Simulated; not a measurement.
# The substitutional impurity Au_Al in Al2O3 (R-3c) at charge −2, part 2 of 2

One charge state (−2) of a substitutional impurity in Al2O3 (R-3c), run in a cell of 80 host atoms with 1 Al taken out and 1 Au put in.

Plane-wave PAW DFT, PBEsol; relaxation and single points of a defect supercell at fixed charge in a uniform background.

So far: Starting point; Relaxing the atoms, PBEsol.

**2. Relaxing the atoms, PBEsol (continued)**

Level of this step: plane-wave PAW DFT, PBEsol; relaxation of all atoms of a defect supercell at fixed charge in a uniform background; PAW set soft_1.

Relaxation path:

| step | energy less that of the first step (eV) | largest force component (eV/Å) |
| --- | --- | --- |
| 1 | 0.0000 | 11.4086 |
| 2 | -7.6569 | 5.2546 |
| 3 | -12.0954 | 1.9357 |
| 4 | -12.7205 | 1.2245 |
| 5 | -13.1145 | 0.4720 |
| 6 | -13.1889 | 0.0861 |
| 7 | -13.1940 | 0.0150 |
| 8 | -13.1940 | 0.0149 |

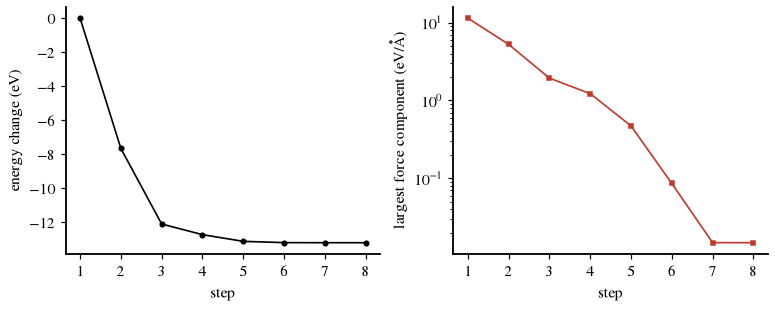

Energy and largest force along the relaxation.

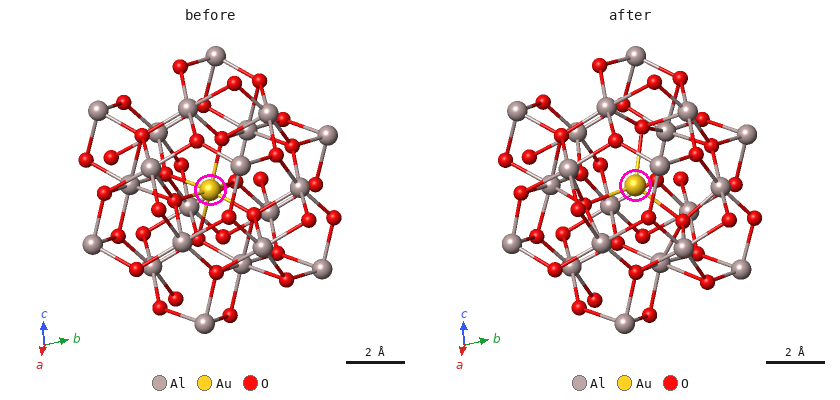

Before and after: the atoms that start within 5 Å of the centre. Au2, which moves most, is ringed if it is among them.

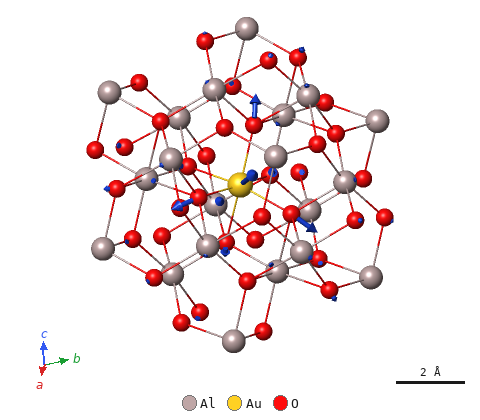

Displacements in the relaxation from the typed sites near the centre, exaggerated, the mean shift taken out; the longest in the cell stands for 0.70 Å.

The atoms that moved most (Å, from the sites as typed, ahead of the random displacement, the mean shift of all atoms taken out):

| atom | dx | dy | dz | length |
| --- | --- | --- | --- | --- |
| Au2 | 0.000 | 0.000 | 0.703 | 0.703 |
| O49 | 0.402 | -0.006 | 0.008 | 0.402 |
| O26 | -0.196 | 0.351 | 0.008 | 0.402 |
| O20 | -0.206 | -0.345 | 0.008 | 0.402 |
| O47 | 0.028 | 0.115 | -0.140 | 0.184 |
| O18 | 0.086 | -0.081 | -0.140 | 0.183 |
| O25 | -0.113 | -0.034 | -0.140 | 0.183 |
| Al1 | 0.000 | 0.000 | 0.181 | 0.181 |

The largest force component ends at 0.0149 eV/Å, within the tolerance of 0.02 eV/Å. The energy fell by 13.19 eV, counted from the randomly displaced start.

Neighbours of Au2 at the end:

| atom | distance (Å) |
| --- | --- |
| O26 | 2.067 |
| O49 | 2.067 |
| O20 | 2.067 |
| O18 | 2.681 |
| O25 | 2.681 |
| O47 | 2.681 |
| O65 | 2.848 |
| O38 | 2.848 |
| O57 | 2.848 |

**3. Single point on the relaxed structure**

The relaxed structure is kept and the sampling changed to a 2×2×2 shifted mesh. This run also reports how far each state near the gap is spread.

The sampling is now a 2×2×2 shifted mesh.

qm2.point/input.yaml reads:

```yaml
crystal:
  checkpoint: "../qm2.relax_smeared.run"
  host: checkpoint
total_charge: -2
basis:
  ecutwfc: 420
  xc_grid: 2
hamiltonian:
  xc: pbesol
  pseudopotentials: { kind: paw, paw: { folder: soft_1 }, xc_functional: pbe }
kpoints:
  mp_grid: { grid: [2, 2, 2], shift: [0.5, 0.5, 0.5] }
scf:
  occupations: { method: fermi_dirac, width: 0.01 }
  max_iter: 60
output:
  forces: true
  eigenvalues: true
  charged_corrections:
    epsilon: [3.29, 3.29, 3.26]
    static_epsilon: [9.66, 9.66, 11.75]
    defect_position: [0.426023, 0.426023, 0.426023]
  eigenstates: { localisation: true }
  populations: true
checkpoint:
  read: "../qm2.relax_smeared.run"
  write: "../qm2.point.run"
  compress: false
  write_wavefunctions: false
  write_every: 100000
```

Run with:

```sh
$ dft run input.yaml --threads 4 --pin off --max-ram 7536MiB --backend cpu --events-out ev --progress --plain --runs-dir out
```

Numbers of over 12 decimals in the logs are rounded to 6 here.

What it wrote:

```text
[...]
crystal.checkpoint: the structure is that of <dir>, a `relax` run, at its step 8: its result, under pbesol at a charge of -2 e; 80 atoms read, 0 with a starting moment; crystal.structure_sha256 for this input is
[...]
Crystal: 80 atoms, lattice volume = 684.717 Å³
Basis set: ecut = 420 eV, 13355 PW (Γ), exchange–correlation on 144×144×144 points (8 copies of the dense FFT grid, shifted against one another)
Bands: 281, of which v1, the nominal top of the filled ones, is band 201 counted from 1 (200 counted from 0)
Symmetry: 1 space group operations
[...]
k-points: 4 of 8 (time reversal used)
[...]
SCF iter   6: F=-56284.146692 eV  HF=-56284.146692 eV  |F-HF|=3.17e-9  |Δ(HF+E_count)|=   7.16e-8  Δρ=1.41e-6  dr2=1.16e-8  ethr=2.49e-11  ⟨swp⟩=6.0  Hψ=4774  notcnv=0
SCF 1 converged in 6 iterations: F = -56284.146692 eV  dr2 = 1.16e-8
[...]
SCF converged after 6 iterations
Free energy (F): -56284.146692 eV
[...]
Internal energy: -56284.146692 eV  (E = F + TS)
E sigma→0 (E₀):  -56284.146692 eV
Fermi energy:    12.138305 eV
[...]
--- Forces (eV/Å), atoms counted from 1 ---
  atom   1  Al    -0.00065116    -0.00333997     0.00903506
  atom   2  Au    -0.00061908    -0.00141468    -0.02460478
  [... 15 atoms left out ...]
  atom  18  O      0.00533204     0.01058905     0.01641720
  [... 1 atom left out ...]
  atom  20  O     -0.02796068    -0.03581266     0.00376375
  [... 4 atoms left out ...]
  atom  25  O      0.00691512    -0.01059247     0.01743788
  atom  26  O     -0.01723915     0.04328005     0.00312050
  [... 6 atoms left out ...]
  atom  33  Al     0.01037216     0.01508408    -0.00150595
  [... 13 atoms left out ...]
  atom  47  O     -0.01194162    -0.00125553     0.01914052
  [... 1 atom left out ...]
  atom  49  O      0.04500985    -0.00365464     0.00386484
  [... 3 atoms left out ...]
  atom  53  Al    -0.01790695     0.00077354    -0.00254301
  [... 27 atoms left out ...]
  max |Σ_I F_I| component: 4.69e-6 eV/Å
[...]
F Makov-Payne    = n/a  (the rows are of the electrons' constant alone; dft place-levels tells what screens the charge)
[...]
--- Band table (eV) ---
[...]
[... further k-points left out ...]
--- Löwdin populations: 80 sites ---
  site symbol       q [e]
     0     Al      1.7873
     1     Au     18.2171
  [... 15 atoms left out ...]
    17      O      6.8265
  [... 1 atom left out ...]
    19      O      6.8129
  [... 4 atoms left out ...]
    24      O      6.8266
    25      O      6.8129
  [... 6 atoms left out ...]
    32     Al      1.7754
  [... 13 atoms left out ...]
    46      O      6.8266
  [... 1 atom left out ...]
    48      O      6.8129
  [... 3 atoms left out ...]
    52     Al      1.7754
  [... 27 atoms left out ...]
  spilling = 0.007997 (of n_electrons = 402.000000)
```

Elapsed: 61 s, on 4 threads of Arm Neoverse V1, shared host; peak memory 3.7 GiB.

Under PBEsol at a 2×2×2 shifted mesh the largest force component on this structure is 0.05 eV/Å.

From eigenstates.tsv, first k-point; energies on the run's zero. The participation number counts the atoms that a state is spread over, of 80; bands count from 0.

| spin | band | energy (eV) | occupation | participation | largest share on | share |
| --- | --- | --- | --- | --- | --- | --- |
| both | 195 | 8.026 | 2.00 | 14.3 | O18 | 0.14 |
| both | 196 | 9.175 | 2.00 | 2.3 | Au2 | 0.65 |
| both | 197 | 9.235 | 2.00 | 2.6 | Au2 | 0.61 |
| both | 198 | 9.610 | 2.00 | 2.7 | Au2 | 0.60 |
| both | 199 | 10.321 | 2.00 | 3.0 | Au2 | 0.55 |
| both | 200 | 10.334 | 2.00 | 3.0 | Au2 | 0.55 |
| both | 201 | 13.917 | 0.00 | 32.9 | Au2 | 0.13 |
| both | 202 | 15.057 | 0.00 | 19.4 | Au2 | 0.19 |
| both | 203 | 15.840 | 0.00 | 61.8 | Au2 | 0.06 |
| both | 204 | 16.618 | 0.00 | 58.0 | Al73 | 0.04 |
| both | 205 | 16.874 | 0.00 | 60.6 | Al64 | 0.03 |

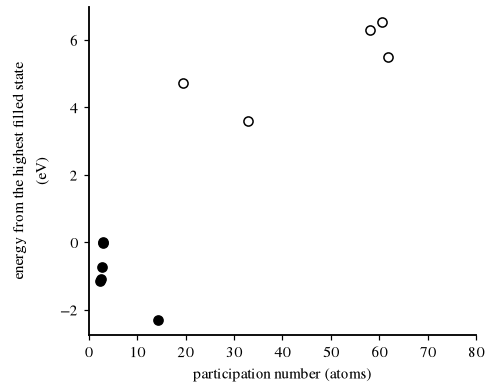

States next to the filling edge at the first k-point: energy against spread. Filled marks are occupied, open marks empty.

Under PBEsol at the first k-point of a 2×2×2 shifted mesh, the highest filled state is spread over 3 of 80 atoms, and the lowest empty one, 3.58 eV above it, is spread over 33 of 80 atoms.

Löwdin populations of the atoms near the centre, and their excess over far atoms of the same element, which can also hold differences between inequivalent host sites (the log counts sites from 0):

| atom | distance from the centre (Å) | electrons | excess |
| --- | --- | --- | --- |
| Au2 | 0.70 | 18.217 | - |
| O18 | 2.15 | 6.827 | 0.043 |
| O25 | 2.15 | 6.827 | 0.043 |
| O47 | 2.16 | 6.827 | 0.044 |
| O20 | 2.23 | 6.813 | 0.030 |
| O49 | 2.23 | 6.813 | 0.030 |
| O26 | 2.23 | 6.813 | 0.030 |
| Al1 | 2.48 | 1.787 | 0.027 |

From the caveats of place-levels on the PBEsol run of this state at a 2×2×2 shifted mesh, each cut to its opening words:

- charge −2: it parts from the run at its places by a charge that spreads by about 1.5 Å along one vector (1.4 Å or more is wide), by its potential at epsilon [3.29, 3.29, [...]
- charge −2: its alignment with the host at atomic sites is doubtful: the mean over the far sites moves by -0.0872 eV from their farther parts to their nearer, more than [...]
- charge −2: its displacements don't fall off away from the defect: farther atoms stand 0.015 Å off the host's places

**4. Results**

```json
{"charge": "−2", "total moment": "none, the run has no spin polarisation", "energy gained in the first finished relaxation of this state as set up": "13.19 eV, from the randomly displaced start", "largest displacement from the ideal sites": "0.70 Å", "neighbours of Au2": "O 2.07, O 2.07, O 2.07, O 2.68, O 2.68, O 2.68 Å", "move of Au2 off its site": "0.70 Å", "highest filled state at the first k-point": "spread over 3 of 80 atoms", "lowest empty state at the first k-point": "3.58 eV above it, spread over 33 of 80 atoms"}
```

At charge −2 the cell relaxes by 13.19 eV from its start (a figure that depends in part on that start) in its first finished relaxation; after the last one (PBEsol) atoms stand up to 0.70 Å from the ideal sites; at the first k-point the highest filled state is spread over 3 of 80 atoms and the lowest empty one lies 3.58 eV above it. place-levels (PBEsol) holds charge −2 at 0 μB (lowest) and 2 μB (3.77 eV over the lowest), and puts (−1/−2) at 3.23 eV above the valence top, with a gap of 6.04 eV. The energy fell by 13.194 eV from the randomly displaced start; against the sites as typed, Au2 ends farthest off, by 0.70 Å, once the mean shift is taken out. Au2 ends 0.70 Å from where it was put, so the defect's name tells the start alone. Against a neutral run at the same places, place-levels reads the difference in charge as wide (1.52 Å where it is widest against the cell, wide from 1.36 Å); the carrier so read can be that of either run. Fixed occupations did not converge here, and a width of 0.01 eV did. Limits: PBEsol makes the gap too small and tends to spread out bound carriers; spin–orbit coupling, which can matter with heavy atoms, is left out.

[Logs are printed without paths, hosts, clocks, repeated set-up lines and the standing remarks that a program may print on its own settings, such as how far it seeks lower states.]

[Hosts, paths, dates, database ids (printed as entryN), source tags and the programs' standing remarks are cut or masked in the printed files.]

[A defect's name tells the site on which it was built; relaxed atoms can leave that site.]

[For some hosts the program warned that the k-mesh of the response run may be too coarse for force constants and the static dielectric constant; such warnings are not shown here.]
